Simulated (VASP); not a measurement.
# Shielding tensors and field gradients of SrCl2

Wanted: the shieldings and field gradients at the nuclei of SrCl2. The cell is of the fluorite type, one of the forms listed for this formula. The start is a cell from a database of measured crystal structures.

Calculated with VASP 6.6.1; PBE; plane waves and PAW (Sr_sv, Cl), in the first sound run; inputs show where later runs differ.

## Step 1: Starting point

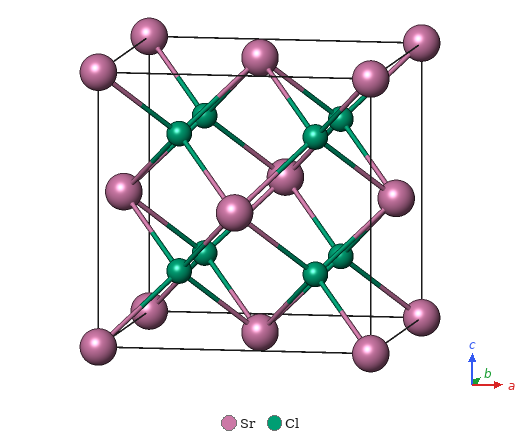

The cell as given, slightly off an axis (strontium pink, chlorine teal). This picture shows the conventional cell, with its axes. Some periodic images of atoms are drawn too.

## Step 2: Ground state

Linear response needs an insulator, so the gap is checked first.

Input file INCAR:

```
SYSTEM = SrCl2
PREC = Accurate
ENCUT = 400
EDIFF = 1E-07
NELM = 100
ISMEAR = 0
SIGMA = 0.01
LREAL = .FALSE.
ALGO = Normal
GGA = PE
NBANDS = 18
LORBIT = 11
LWAVE = .FALSE.
LCHARG = .FALSE.
KPAR = 4
```

Input file POSCAR:

```
SrCl2
1.0
    0.0000000000      3.4883500000      3.4883500000
    3.4883500000      0.0000000000      3.4883500000
    3.4883500000      3.4883500000      0.0000000000
Sr Cl
1 2
Direct
    0.0000000000      0.0000000000      0.0000000000
    0.7500000000      0.7500000000      0.7500000000
    0.2500000000      0.2500000000      0.2500000000
```

Input file KPOINTS:

```
Automatic mesh
0
Gamma
5 5 5
0 0 0
```

The projector-augmented-wave data sets are Sr_sv and Cl (PBE family, release 64).

On the command line:

```console
$ mpirun -np 4 vasp_std
```

Output:

```text
[banner, memory and clock lines left out]
running    4 mpi-ranks, on    1 nodes
 distrk:  each k-point on    1 cores,    4 groups
 distr:  one band on    1 cores,    1 groups

 POSCAR found type information on POSCAR SrCl
 POSCAR found :  2 types and       3 ions
 LDA part: xc-table for (Slater+PW92), standard interpolation
 POSCAR, INCAR and KPOINTS ok, starting setup
 FFT: planning ... GRIDC
 FFT: planning ... GRID_SOFT
 FFT: planning ... GRID
 WAVECAR not read
 entering main loop
       N       E                     dE             d eps       ncg     rms          rms(c)
DAV:   1     0.128546356864E+03    0.12855E+03   -0.10109E+04   360   0.965E+02
DAV:   2    -0.529251875721E+01   -0.13384E+03   -0.13128E+03   496   0.215E+02
DAV:   3    -0.127947506634E+02   -0.75022E+01   -0.74866E+01   436   0.523E+01
DAV:   4    -0.130550501181E+02   -0.26030E+00   -0.26008E+00   616   0.869E+00
DAV:   5    -0.130582197928E+02   -0.31697E-02   -0.31695E-02   478   0.861E-01    0.130E+01
DAV:   6    -0.127625356282E+02    0.29568E+00   -0.65362E-01   398   0.451E+00    0.836E+00
DAV:   7    -0.127715050502E+02   -0.89694E-02   -0.38627E-01   494   0.371E+00    0.208E+00
DAV:   8    -0.127771802010E+02   -0.56752E-02   -0.58946E-02   430   0.132E+00    0.375E-01
DAV:   9    -0.127783905008E+02   -0.12103E-02   -0.21190E-03   518   0.277E-01    0.136E-01
DAV:  10    -0.127797008026E+02   -0.13103E-02   -0.98695E-04   392   0.181E-01    0.353E-02
DAV:  11    -0.127798056076E+02   -0.10481E-03   -0.85422E-05   502   0.502E-02    0.417E-02
DAV:  12    -0.127798227919E+02   -0.17184E-04   -0.17498E-05   390   0.215E-02    0.396E-03
DAV:  13    -0.127798253634E+02   -0.25715E-05   -0.33397E-06   486   0.965E-03    0.423E-03
DAV:  14    -0.127798252848E+02    0.78638E-07   -0.47932E-07   368   0.419E-03
   1 F= -.12779825E+02 E0= -.12779825E+02  d E =-.279343E-30
```

It took 5 s on 4 MPI ranks of AMD EPYC 9R14 (Zen 4), shared host; peak memory 0.6 GiB.

The logs omit lines about the potential files and the build; timing stands in the text.

Parts of OUTCAR (step 2):

```text
ion  position               nearest neighbor table
   1  0.000  0.000  0.000-   2 3.02   2 3.02   2 3.02   2 3.02   3 3.02   3 3.02   3 3.02   3 3.02

  LATTYP: Found a face centered cubic cell.
 ALAT       =     6.9767000000

 Subroutine GETGRP returns: Found 48 space group operations
 (whereof 48 operations were pure point group operations)

The static configuration has the point symmetry O_h .

 Found     10 irreducible k-points:

   k-points           NKPTS =     10   k-points in BZ     NKDIM =     10   number of bands    NBANDS=     18

   dimension x,y,z NGX =    32 NGY =   32 NGZ =   32
   dimension x,y,z NGXF=    64 NGYF=   64 NGZF=   64

   ENCUT  =  400.0 eV  29.40 Ry    5.42 a.u.   8.04  8.04  8.04*2*pi/ulx,y,z

   NELECT =      24.0000    total number of electrons

 k-points in reciprocal lattice and weights: Automatic mesh
   0.00000000  0.00000000  0.00000000       0.008
   0.20000000  0.00000000  0.00000000       0.064
   0.40000000  0.00000000  0.00000000       0.064
   0.20000000  0.20000000  0.00000000       0.048
   0.40000000  0.20000000  0.00000000       0.192
  -0.40000000  0.20000000  0.00000000       0.192
  -0.20000000  0.20000000  0.00000000       0.096
   0.40000000  0.40000000  0.00000000       0.048
  -0.40000000  0.40000000  0.00000000       0.096
  -0.40000000  0.40000000  0.20000000       0.192

 average (electrostatic) potential at core
       1 -38.7494       2 -93.1263       3 -93.1263

 E-fermi :   0.1628

 k-point     1 :       0.0000    0.0000    0.0000
  band No.  band energies     occupation
    ...
      8      -1.9723      2.00000
      9      -1.9723      2.00000
     10      -0.1834      2.00000
     11      -0.1834      2.00000
     12      -0.1834      2.00000
     13       5.4886      0.00000
     14       6.2495      0.00000
     15       6.2495      0.00000
     16       9.1879      0.00000
     17       9.1879      0.00000
    ...

 k-point     2 :       0.2000    0.0000    0.0000
  band No.  band energies     occupation
    ...
      8      -1.8290      2.00000
      9      -1.7170      2.00000
     10      -0.6026      2.00000
     11      -0.3908      2.00000
     12      -0.3908      2.00000
     13       6.2906      0.00000
     14       6.5287      0.00000
     15       6.5287      0.00000
     16       8.0358      0.00000
     17       8.8452      0.00000
    ...

 k-point     3 :       0.4000    0.0000    0.0000
  band No.  band energies     occupation
    ...
      8      -1.5034      2.00000
      9      -1.3513      2.00000
     10      -1.1350      2.00000
     11      -0.7923      2.00000
     12      -0.7923      2.00000
     13       6.8372      0.00000
     14       6.8372      0.00000
     15       7.2472      0.00000
     16       8.4271      0.00000
     17       8.7499      0.00000
    ...

  Total        0.5596623      0.5596623      0.5596623     -0.0000000      0.0000000      0.0000000
  in kB       10.5620085     10.5620085     10.5620085     -0.0000000      0.0000000      0.0000000
  external PRESSURE =      10.5620085 kB  Pullay stress =       0.0000000 kB

  energy-cutoff  :      400.00
  volume of cell :       84.90
      direct lattice vectors                 reciprocal lattice vectors
     0.000000000  3.488350000  3.488350000    -0.143334241  0.143334241  0.143334241
     3.488350000  0.000000000  3.488350000     0.143334241 -0.143334241  0.143334241
     3.488350000  3.488350000  0.000000000     0.143334241  0.143334241 -0.143334241

 POSITION                                       TOTAL-FORCE (eV/Angst)
 -----------------------------------------------------------------------------------
      0.00000      0.00000      0.00000         0.000000     -0.000000      0.000000
      5.23252      5.23252      5.23252        -0.000000      0.000000     -0.000000
      1.74418      1.74418      1.74418        -0.000000      0.000000     -0.000000
 -----------------------------------------------------------------------------------
    total drift:                                0.000000     -0.000000      0.000000

  FREE ENERGIE OF THE ION-ELECTRON SYSTEM (eV)
  ---------------------------------------------------
  free  energy   TOTEN  =       -12.7798252848 eV

  energy  without entropy=      -12.7798252848  energy(sigma->0) =      -12.77982528

 total charge
# of ion       s       p       d       tot
------------------------------------------
    1        1.997   5.768   0.153   7.917
    2        1.592   3.583   0.000   5.175
    3        1.592   3.583   0.000   5.175
--------------------------------------------------
tot          5.181  12.933   0.153  18.267

[... 3 further parts left out ...]
```

The gap is read on the k-mesh alone, so it is an upper bound where the band edges lie off the mesh.

This step gave:

```
free energy (TOTEN)            : -12.78 eV
Fermi energy                   : 0.1628 eV
pressure                       : 1.056 GPa
gap on the k-mesh              : 5.405 eV
least direct gap on the k-mesh : 5.672 eV
```

The cell has a gap of 5.41 eV on this mesh. Spin-orbit coupling is left out, which can shift or reorder these edges.

(Part 1 of 3 ends here.)

[Lines on the potential files, build, host, timing and source positions are cut from VASP's logs without a mark.]

[Logs are printed without paths, hosts, clocks, repeated set-up lines and the standing remarks that a program may print on its own settings, such as how far it seeks lower states.]

[Hosts, paths, dates, database ids (printed as entryN), source tags and the programs' standing remarks are cut or masked in the printed files.]
